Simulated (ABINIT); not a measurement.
# MgB2: elastic calculation (part 1 of 3)

MgB2 (P6/mmm, 3 atoms in the cell), computed with Kohn-Sham DFT of a periodic cell, PBE, PseudoDojo NC SR PBE v0.4.1 standard, no spin polarisation (ABINIT 10.8.3).

The structure derives from an entry of the Crystallography Open Database.

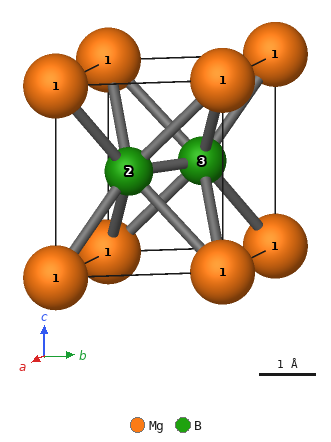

Fig. 1: The input geometry (ball-and-stick view of the cell of the calculation, seen slightly off an axis; atoms are numbered from 1 in the order of the input). An atom can appear more than once, as a periodic image. Near neighbours in the periodic cell (some may lie outside the picture): Mg has 12 B at 2.50 Å; B has 3 B at 1.78 Å and 6 Mg at 2.50 Å.

Key numbers

```csv
quantity,value
outcome,converged
space group (tolerance 0.01 Å),P6/mmm (191)
electrons treated,16
free energy,−1776.6830 eV
Fermi energy,6.959 eV
pressure,−0.12 GPa
largest force (length of the vector),under 0.001 eV/Å
hardware,"4 threads of Intel Xeon (Granite Rapids), 192 GiB of memory available, shared host"
```

Notes

The settings depart from the standard set-up of this series, which can bear on the numbers. Points of doubt noted for this run: k mesh coarse for metal response.

The input
```
ndtset 2

pp_dirpath "./"
pseudos "Mg.upf, B.upf"

acell 5.8231003084 5.8231002998 6.6279791301
rprim
     1.0000000000     0.0000000000     0.0000000000
    -0.5000000007     0.8660254034     0.0000000000
     0.0000000000     0.0000000000     1.0000000000
ntypat 2
znucl 12 5
natom 3
typat 1 2 2
chkprim 0
chksymtnons 0
tolsym 1.0e-6
xred
            0.0            0.0            0.0
            2/3            1/3            1/2
            1/3            2/3            1/2

ecut 42.0
ecutsm 0.5

ngkpt 8 8 6
nshiftk 1
shiftk 0.0 0.0 0.5

ixc 11

nband 16
occopt 3
tsmear 0.05 eV

nstep 80

prteig 0
prtebands 0
prtwf 0
prtden 0
prtpot 0

kptopt1 1
tolvrs1 1.0e-15
prtwf1 1
tolwfr1 1.0e-14
nbdbuf1 4
nline1 6

rfphon2 1
rfstrs2 3
rfatpol2 1 3
rfdir2 1 1 1
getwfk2 1
kptopt2 2
nqpt2 1
qpt2 0.0 0.0 0.0
tolvrs2 1.0e-9
```

File mrgddb.in
```
merged_DDB
MgB2
2
runo_DS1_DDB
runo_DS2_DDB
```

File anaddb.abi
```
ddb_filepath "merged_DDB"
output_file "anaddb.abo"
outdata_prefix "ana"
asr 1
chneut 0
dipdip 0
dieflag 0
enunit 0
elaflag 3
instrflag 1
eivec 1
nph1l 1
qph1l 0.0 0.0 0.0 1.0
```

Launch command:
```bash
mpirun --bind-to none -np 4 abinit run.abi > log 2>&1
mrgddb < mrgddb.in > mrgddb.log 2>&1
anaddb anaddb.abi > anaddb.log 2>&1
```

The program's output
```
.Version 10.8.3 of ABINIT
 DATASET    1 : space group P6/m m m (#191); Bravais hP (primitive hexag.)
================================================================================
 Values of the parameters that define the memory need for DATASET  1.
     intxc =       0    ionmov =       0      iscf =       7    lmnmax =       4
     lnmax =       4     mgfft =      40  mpssoang =       2    mqgrid =    3001
     natom =       3  nloc_mem =       1    nspden =       1   nspinor =       1
    nsppol =       1      nsym =      24    n1xccc =    2501    ntypat =       2
    occopt =       3   xclevel =       2
       mpw =        2557          nfft =       51840          nkpt =          30
================================================================================
================================================================================

 DATASET    2 : space group P6/m m m (#191); Bravais hP (primitive hexag.)
================================================================================
 Values of the parameters that define the memory need for DATASET  2 (RF).
     intxc =       0      iscf =       7    lmnmax =       4     lnmax =       4
     mgfft =      40  mpssoang =       2    mqgrid =    3001     natom =       3
  nloc_mem =       1    nspden =       1   nspinor =       1    nsppol =       1
      nsym =      24    n1xccc =    2501    ntypat =       2    occopt =       3
   xclevel =       2
      nfft =       51840          nkpt =         192
================================================================================
================================================================================

--------------------------------------------------------------------------------
------------- Echo of variables that govern the present computation ------------
--------------------------------------------------------------------------------
 -outvars: echo values of preprocessed input variables --------
            acell      5.8231003084E+00  5.8231002998E+00  6.6279791301E+00 Bohr
              amu      2.43050000E+01  1.08110000E+01
          chkprim           0
      chksymtnons           0
             ecut      4.20000000E+01 Hartree
           ecutsm      5.00000000E-01 Hartree
           getwfk1          0
           getwfk2          1
              ixc          11
           jdtset        1    2
                       outvar_i_n : Printing only first  50 k-points.
           kptopt1          1
           kptopt2          2
         kptrlatt        8    0    0      0    8    0      0    0    6
          kptrlen      3.97678748E+01
            natom           3
            nband1         16
            nband2         16
           nbdbuf1          4
           nbdbuf2          2
           ndtset           2
            ngfft          36      36      40
             nkpt1         30
             nkpt2        192
            nline1          6
            nline2          4
             nqpt1          0
             nqpt2          1
            nstep          80
             nsym          24
           ntypat           2
                       prtocc : prtvol=0, do not print more k-points.
           occopt           3
        optdriver1          0
        optdriver2          1
           prtden           0
        prtebands           0
           prteig           0
            prtwf1          1
            prtwf2          0
           rfphon1          0
           rfphon2          1
           rfstrs1          0
           rfstrs2          3
            rprim      1.0000000000E+00  0.0000000000E+00  0.0000000000E+00
                      -5.0000000070E-01  8.6602540340E-01  0.0000000000E+00
                       0.0000000000E+00  0.0000000000E+00  1.0000000000E+00
           shiftk      0.00000000E+00  0.00000000E+00  5.00000000E-01
          spgroup         191
           tolsym      1.00000000E-06
           tolvrs1     1.00000000E-15
           tolvrs2     1.00000000E-09
           tolwfr1     1.00000000E-14
           tolwfr2     0.00000000E+00
           tsmear      1.83746611E-03 Hartree
            typat      1  2  2
                       outvars : Printing only first  50 k-points.
           xangst      0.0000000000E+00  0.0000000000E+00  0.0000000000E+00
                       1.5407259890E+00  8.8953856276E-01  1.7536877538E+00
                       7.8963960534E-11  1.7790771255E+00  1.7536877538E+00
            xcart      0.0000000000E+00  0.0000000000E+00  0.0000000000E+00
                       2.9115501543E+00  1.6809842621E+00  3.3139895650E+00
                       1.4922025923E-10  3.3619685241E+00  3.3139895650E+00
             xred      0.0000000000E+00  0.0000000000E+00  0.0000000000E+00
                       6.6666666667E-01  3.3333333333E-01  5.0000000000E-01
                       3.3333333333E-01  6.6666666667E-01  5.0000000000E-01
            znucl       12.00000    5.00000

================================================================================

 chkinp: Checking input parameters for consistency, jdtset=   1.

 chkinp: Checking input parameters for consistency, jdtset=   2.

================================================================================
== DATASET  1 ==================================================================

--- !DatasetInfo
iteration_state: {dtset: 1, }
dimensions: {natom: 3, nkpt: 30, mband: 16, nsppol: 1, nspinor: 1, nspden: 1, mpw: 2557, }
cutoff_energies: {ecut:  42.0, pawecutdg:  -1.0, }
electrons: {nelect:   1.60000000E+01, charge:   0.00000000E+00, occopt:   3.00000000E+00, tsmear:   1.83746611E-03, }
meta: {optdriver: 0, ionmov: 0, optcell: 0, iscf: 7, paral_kgb: 0, }
...

 Exchange-correlation functional for the present dataset will be:
  GGA: Perdew-Burke-Ernzerhof functional - ixc=11
  J.P.Perdew, K.Burke, M.Ernzerhof, PRL 77, 3865 (1996)

 Real(R)+Recip(G) space primitive vectors, cartesian coordinates (Bohr,Bohr^-1):
 R(1)=  5.8231003  0.0000000  0.0000000  G(1)=  0.1717298  0.0991483  0.0000000
 R(2)= -2.9115502  5.0429528  0.0000000  G(2)=  0.0000000  0.1982965  0.0000000
 R(3)=  0.0000000  0.0000000  6.6279791  G(3)=  0.0000000  0.0000000  0.1508756
 Unit cell volume ucvol=  1.9463472E+02 bohr^3
 Angles (23,13,12)=  9.00000000E+01  9.00000000E+01  1.20000000E+02 degrees

 getcut: wavevector=  0.0000  0.0000  0.0000  ngfft=  36  36  40
         ecut(hartree)=     42.000   => boxcut(ratio)=   2.06866

--- Pseudopotential description ------------------------------------------------
- pspini: atom type   1  psp file is ./Mg.upf
  12.00000  10.00000  171031                  znucl, zion, pspdat
12 -101130 1 -1 1510                          pspcod,pspxc,lmax,lloc,mmax
     nproj     2     2

- pspini: atom type   2  psp file is ./B.upf
   5.00000   3.00000  171031                  znucl, zion, pspdat
12 -101130 1 -1 1534                          pspcod,pspxc,lmax,lloc,mmax
     nproj     2     2

   2.56093207E+02                                ecore*ucvol(ha*bohr**3)
--------------------------------------------------------------------------------

================================================================================

--- !BeginCycle
iteration_state: {dtset: 1, }
solver: {iscf: 7, nstep: 80, nline: 6, wfoptalg: 0, }
tolerances: {tolwfr: 1.00E-14, tolvrs: 1.00E-15, }
...

     iter   Etot(hartree)      deltaE(h)  residm     vres2
 ETOT  1  -65.219495964766    -6.522E+01 2.305E-02 6.333E+02
 ETOT  2  -65.291335265193    -7.184E-02 2.607E-05 7.441E+00
 ETOT  3  -65.291870960964    -5.357E-04 2.205E-05 3.429E-01
 ETOT  4  -65.291895593302    -2.463E-05 2.106E-06 6.535E-03
 ETOT  5  -65.291896722151    -1.129E-06 1.292E-07 1.940E-04
 ETOT  6  -65.291896757459    -3.531E-08 2.466E-09 5.515E-06
 ETOT  7  -65.291896757855    -3.966E-10 2.297E-11 1.529E-07
 ETOT  8  -65.291896757867    -1.178E-11 9.524E-13 3.415E-10
 ETOT  9  -65.291896757865     1.805E-12 9.922E-15 9.780E-13
 ETOT 10  -65.291896757866    -1.236E-12 9.240E-15 2.580E-14
 ETOT 11  -65.291896757866     1.990E-13 9.263E-15 1.984E-15
 ETOT 12  -65.291896757865     1.350E-12 9.266E-15 3.945E-17

 At SCF step   12  max residual=  9.27E-15 < tolwfr=  1.00E-14 AND vres2   =  3.94E-17 < tolvrs=  1.00E-15 =>converged.

 Cartesian components of stress tensor (hartree/bohr^3)
  sigma(1 1)=  5.73484513E-05  sigma(3 2)=  0.00000000E+00
  sigma(2 2)=  5.73484775E-05  sigma(3 1)=  0.00000000E+00
  sigma(3 3)= -1.02756041E-04  sigma(2 1)= -3.02594353E-13

--- !ResultsGS
iteration_state: {dtset: 1, }
comment   : Summary of ground state results
lattice_vectors:
- [  5.8231003,   0.0000000,   0.0000000, ]
- [ -2.9115502,   5.0429528,   0.0000000, ]
- [  0.0000000,   0.0000000,   6.6279791, ]
lattice_lengths: [   5.82310,    5.82310,    6.62798, ]
lattice_angles: [ 90.000,  90.000, 120.000, ] # degrees, (23, 13, 12)
lattice_volume:   1.9463472E+02
convergence: {deltae:  1.350E-12, res2:  3.945E-17, residm:  9.266E-15, diffor: null, }
etotal    :  -6.52918968E+01
entropy   :   0.00000000E+00
fermie    :   2.55725138E-01
cartesian_stress_tensor: # hartree/bohr^3
- [  5.73484513E-05,  -3.02594353E-13,   0.00000000E+00, ]
- [ -3.02594353E-13,   5.73484775E-05,   0.00000000E+00, ]
- [  0.00000000E+00,   0.00000000E+00,  -1.02756041E-04, ]
pressure_GPa:  -1.1710E-01
xred      :
- [  0.0000E+00,   0.0000E+00,   0.0000E+00, Mg]
- [  6.6667E-01,   3.3333E-01,   5.0000E-01,  B]
- [  3.3333E-01,   6.6667E-01,   5.0000E-01,  B]
cartesian_forces: # hartree/bohr
- [ -0.00000000E+00,  -0.00000000E+00,  -0.00000000E+00, ]
- [ -0.00000000E+00,  -0.00000000E+00,  -0.00000000E+00, ]
- [ -0.00000000E+00,  -0.00000000E+00,  -0.00000000E+00, ]
force_length_stats: {min:   0.00000000E+00, max:   0.00000000E+00, mean:   0.00000000E+00, }
...

 Integrated electronic density in atomic spheres:
 ------------------------------------------------
 Atom  Sphere_radius  Integrated_density
    1        2.00000          8.35853455
    2        2.00000          2.65043845
    3        2.00000          2.65043845
================================================================================

 ----iterations are completed or convergence reached----

 Mean square residual over all n,k,spin=   29.184E-16; max=  92.656E-16
 reduced coordinates (array xred) for    3 atoms
       0.000000000000      0.000000000000      0.000000000000
       0.666666666667      0.333333333333      0.500000000000
       0.333333333333      0.666666666667      0.500000000000
 rms dE/dt=  0.0000E+00; max dE/dt=  0.0000E+00; dE/dt below (all hartree)
    1       0.000000000000      0.000000000000      0.000000000000
    2       0.000000000000      0.000000000000      0.000000000000
    3       0.000000000000      0.000000000000      0.000000000000

 cartesian coordinates (angstrom) at end:
    1      0.00000000000000     0.00000000000000     0.00000000000000
    2      1.54072598899799     0.88953856276403     1.75368775380508
    3      0.00000000007896     1.77907712552807     1.75368775380508

 cartesian forces (hartree/bohr) at end:
    1     -0.00000000000000    -0.00000000000000    -0.00000000000000
    2     -0.00000000000000    -0.00000000000000    -0.00000000000000
    3     -0.00000000000000    -0.00000000000000    -0.00000000000000
 frms,max,avg= 0.0000000E+00 0.0000000E+00   0.000E+00  0.000E+00  0.000E+00 h/b
```
